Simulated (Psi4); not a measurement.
# M06-2X/def2-TZVPPD (core potential) run of HI (hydrogen iodide)

What is the vertical singlet–triplet gap of HI (hydrogen iodide) at M06-2X/def2-TZVPPD (core potential)? 

Program for the calculation: Psi4 1.11.

1 further run of the same task is left out (it didn't finish).

**What was measured.**

NIST CCCBDB quotes, for the gas: dipole moment 0.45 D.

The runs below are set against these values where they give the same quantity.

## 1. The structure to begin with

HI: 2 atoms, total charge 0, spin state singlet. SMILES: `I`. The shape is that of a PBE0-D4/def2-TZVP optimisation.

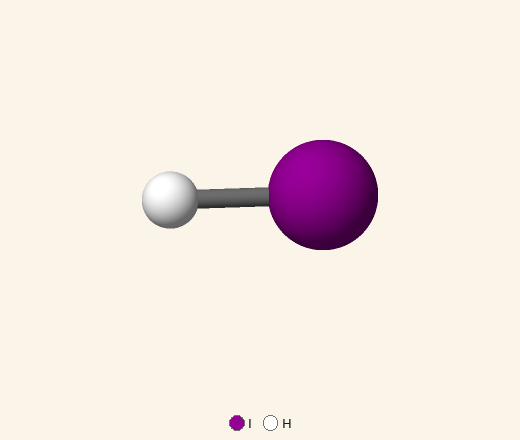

Viewed from a chosen angle; iodine purple, hydrogen white.

## 2. Energy and gradient at M06-2X/def2-TZVPPD (core potential)

Input file job.json:

```json
{
 "schema_name": "qcschema_input",
 "schema_version": 1,
 "molecule": {
  "schema_name": "qcschema_molecule",
  "schema_version": 2,
  "symbols": ["I", "H"],
  "geometry": [-1.2923837, 0.46449468, -0.65422318, 1.2923837, -0.46449468, 0.65422318],
  "molecular_charge": 0,
  "molecular_multiplicity": 1,
  "fix_symmetry": "c1"
 },
 "driver": "gradient",
 "model": {
  "method": "m06-2x",
  "basis": "def2-TZVPPD"
 },
 "keywords": {
  "puream": true,
  "e_convergence": 1e-09,
  "d_convergence": 1e-08,
  "scf_type": "pk",
  "dft_radial_points": 99,
  "dft_spherical_points": 590
 }
}
```

Started as:

```console
psi4 --qcschema job.json -n 1 --memory 1600MB
```

stdout, cut to the lines that bear on the results:

```text
[...]
    !!!  WARNING: ECP capability is in beta. Please check occupations closely.  !!!
[...]
  Running in c1 symmetry.
[...]
  Nuclear repulsion =    8.217251165212911
[...]
  Multiplicity = 1
[...]
  Nalpha       = 13
  Nbeta        = 13
[...]
    Number of basis functions: 76
[...]
   @RKS iter   1:  -297.92004700265772   -2.15140e+00   1.14186e-02 DIIS/ADIIS
[...]
   @RKS iter  10:  -298.22500812210592   -5.45697e-12   6.62999e-09 DIIS
[...]
    Orbital Energies [Eh]
    ---------------------
    Doubly Occupied:
       1A     -7.114167     2A     -5.107565     3A     -5.097283
       4A     -5.097283     5A     -2.076749     6A     -2.071452
       7A     -2.071452     8A     -2.063000     9A     -2.063000
      10A     -0.802668    11A     -0.465900    12A     -0.335481
      13A     -0.335481
[...]
  @RKS Final Energy:  -298.22500812210592
   => Energetics <=
    Nuclear Repulsion Energy =              8.2172511652129110
    One-Electron Energy =                -534.7323076194054465
    Two-Electron Energy =                 239.1640188523896882
    DFT Exchange-Correlation Energy =     -10.8739705203031107
    Empirical Dispersion Energy =           0.0000000000000000
    VV10 Nonlocal Energy =                  0.0000000000000000
    Total Energy =                       -298.2250081221059190
[...]
 Multipole Moments:
 ------------------------------------------------------------------------------------
     Multipole            Electronic (a.u.)      Nuclear  (a.u.)        Total (a.u.)
 ------------------------------------------------------------------------------------
 L = 1.  Multiply by 2.5417464519 to convert [e a0] to [Debye]
 Dipole X            :          0.0000002            0.0000000            0.0000002
 Dipole Y            :         -0.0000002           -0.0000000           -0.0000002
 Dipole Z            :         -2.2351847            2.4191337            0.1839490
 Magnitude           :                                                    0.1839490
[...]
  -Total Gradient:
     Atom            X                  Y                   Z
    ------   -----------------  -----------------  -----------------
       1       -0.000000020501     0.000000017321    -0.001424763324
       2        0.000000020450    -0.000000017279     0.001480699187
[...]
```

The result, in JSON:

```text
{
 "driver": "gradient",
 "model": {
  "method": "m06-2x",
  "basis": "def2-TZVPPD"
 },
 "success": true,
 "return_result": [-2.0500993826997528e-08, 1.7321419942818396e-08, -0.0014247633239395097, 2.0450219531188127e-08, -1.7279495133659176e-08, 0.0014806991873335812],
 "properties": {
  "calcinfo_nbasis": 76,
  "calcinfo_nmo": 76,
  "calcinfo_nalpha": 13,
  "calcinfo_nbeta": 13,
  "calcinfo_natom": 2,
  "nuclear_repulsion_energy": 8.217251165212911,
  "return_energy": -298.2250081221059,
  "return_gradient": [-2.0500993826997528e-08, 1.7321419942818396e-08, -0.0014247633239395097, 2.0450219531188127e-08, -1.7279495133659176e-08, 0.0014806991873335812],
  "scf_one_electron_energy": -534.7323076194054,
  "scf_two_electron_energy": 239.1640188523897,
  "scf_xc_energy": -10.87397052030311,
  "scf_dipole_moment": [2.431034298060969e-07, -1.849493830265105e-07, 0.1839490155688286],
  "scf_total_energy": -298.2250081221059,
  "scf_total_gradient": [-2.0500993826997528e-08, 1.7321419942818396e-08, -0.0014247633239395097, 2.0450219531188127e-08, -1.7279495133659176e-08, 0.0014806991873335812],
  "scf_iterations": 10
 }
}
```

Wall time 7.2 s (1 thread of Intel Xeon 6975P-C (Granite Rapids), shared host); peak memory 0.83 GiB.

## 3. The triplet: a single-point energy at UM06-2X/def2-TZVPPD (core potential)

Input file hi.xyz:

```xyz
2
HI
I     -0.683900     0.245800    -0.346200
H      0.683900    -0.245800     0.346200
```

Input file calc.py:

```python
import psi4

psi4.set_memory('1600 MB')
psi4.set_num_threads(1)
psi4.core.set_output_file('hi.out', False)

with open('hi.xyz') as f:
    atoms = ''.join(f.readlines()[2:])
mol = psi4.geometry('0 3\n' + atoms + 'symmetry c1\nno_reorient\nno_com')

psi4.set_options({
    'reference': 'uks',
    'puream': True,
    'e_convergence': 1e-09,
    'd_convergence': 1e-08,
    'scf_type': 'pk',
    'dft_radial_points': 99,
    'dft_spherical_points': 590,
    'maxiter': 100,
})

E, wfn = psi4.energy("m06-2x/def2-TZVPPD", molecule=mol, return_wfn=True)
psi4.oeprop(wfn, "LOWDIN_CHARGES", "MULLIKEN_CHARGES", "QUADRUPOLE", title="M06-2X")
print(f'm06-2x/def2-TZVPPD energy: {E:.10f} Eh')
for k, v in sorted(psi4.core.scalar_variables().items()):
    print(f'{k:45s} {v:18.10f}')
```

Started as:

```console
python calc.py
```

hi.out, cut to the lines that bear on the results:

```text
[...]
    !!!  WARNING: ECP capability is in beta. Please check occupations closely.  !!!
[...]
  Running in c1 symmetry.
[...]
  Nuclear repulsion =    8.217251164594733
[...]
  Multiplicity = 3
[...]
  Nalpha       = 14
  Nbeta        = 12
[...]
    Number of basis functions: 76
[...]
   @UKS iter   1:  -297.80606995925581   -2.06218e+00   1.02090e-02 ADIIS/DIIS
[...]
   @UKS iter  15:  -298.04452115193578   -3.01270e-12   5.05023e-09 DIIS
[...]
   @S^2 Observed:                2.006601094E+00
[...]
  @UKS Final Energy:  -298.04452115193578
   => Energetics <=
    Nuclear Repulsion Energy =              8.2172511645947335
    One-Electron Energy =                -533.3906487338855413
    Two-Electron Energy =                 238.0027399668609291
    DFT Exchange-Correlation Energy =     -10.8738635495058755
    Empirical Dispersion Energy =           0.0000000000000000
    VV10 Nonlocal Energy =                  0.0000000000000000
    Total Energy =                       -298.0445211519357827
[...]
 Multipole Moments:
 ------------------------------------------------------------------------------------
     Multipole            Electronic (a.u.)      Nuclear  (a.u.)        Total (a.u.)
 ------------------------------------------------------------------------------------
 L = 1.  Multiply by 2.5417464519 to convert [e a0] to [Debye]
 Dipole X            :         30.7516375          -31.0172087           -0.2655712
 Dipole Y            :        -11.0524235           11.1478724            0.0954489
 Dipole Z            :         15.5669204          -15.7013564           -0.1344360
 Magnitude           :                                                    0.3125886
 L = 2.  Multiply by 1.3450342976 to convert [e a0^2] to [Debye ang]
 Quadrupole XX       :        -66.9694095           43.4266461          -23.5427633
 Quadrupole XY       :         16.5395267          -15.6079392            0.9315875
[...]
  Mulliken Charges: (a.u.)
   Center  Symbol    Alpha    Beta     Spin     Total
       1     I    13.16769 11.68631  1.48137  0.14600
       2     H     0.83231  0.31369  0.51863 -0.14600
   Total alpha = 14.00000, Total beta = 12.00000, Total charge = -0.00000
  Lowdin Charges: (a.u.)
   Center  Symbol    Alpha    Beta     Spin     Total
       1     I    12.95734 11.41658  1.54076  0.62607
       2     H     1.04266  0.58342  0.45924 -0.62607
  Total alpha = 14.00000, Total beta = 12.00000, Total charge = -0.00000
```

Standard output:

```text
m06-2x/def2-TZVPPD energy: -298.0445211519 Eh
CURRENT ENERGY                                   -298.0445211519
CURRENT REFERENCE ENERGY                         -298.0445211519
DD SOLVATION ENERGY                                 0.0000000000
DFT FUNCTIONAL TOTAL ENERGY                      -298.0445211519
DFT TOTAL ENERGY                                 -298.0445211519
DFT VV10 ENERGY                                     0.0000000000
DFT XC ENERGY                                     -10.8738635495
GRID ELECTRONS ALPHA                               14.0000000081
GRID ELECTRONS BETA                                11.9999999994
GRID ELECTRONS TOTAL                               26.0000000075
NUCLEAR REPULSION ENERGY                            8.2172511646
ONE-ELECTRON ENERGY                              -533.3906487339
PCM POLARIZATION ENERGY                             0.0000000000
PE ENERGY                                           0.0000000000
SCF ITERATION ENERGY                             -298.0445211519
SCF ITERATIONS                                     15.0000000000
SCF TOTAL ENERGY                                 -298.0445211519
TWO-ELECTRON ENERGY                               238.0027399669
XC GRID RADIAL POINTS                              99.0000000000
XC GRID SPHERICAL POINTS                          590.0000000000
XC GRID TOTAL POINTS                           113183.0000000000
```

It took 9 s on 1 thread of Intel Xeon 6975P-C (Granite Rapids), shared host; peak memory 0.83 GiB.

## 4. Outcome

At M06-2X/def2-TZVPPD (core potential):

| quantity | value |
| --- | --- |
| singlet: total energy | -298.22501 Eh |
| singlet: dipole moment | 0.47 D |
| singlet: HOMO energy | -9.13 eV |
| singlet: LUMO energy | -0.19 eV |
| singlet: HOMO–LUMO gap | 8.94 eV |
| singlet: largest force on an atom | 0.076 eV/Å |
| triplet: total energy | -298.04452 Eh |
| triplet: dipole moment | 0.79 D |
| triplet: HOMO energy (highest over α and β) | -4.01 eV |
| triplet: ⟨S²⟩ | 2.007 |
| vertical energy of the triplet above the singlet | 4.911 eV |

In words: At this shape the triplet lies 4.91 eV (113 kcal/mol) above the singlet. At M06-2X/def2-TZVPPD: Experiment gives 0.45 D for the dipole moment (NIST CCCBDB), so the computed value is 0.02 D (4 %) too high.
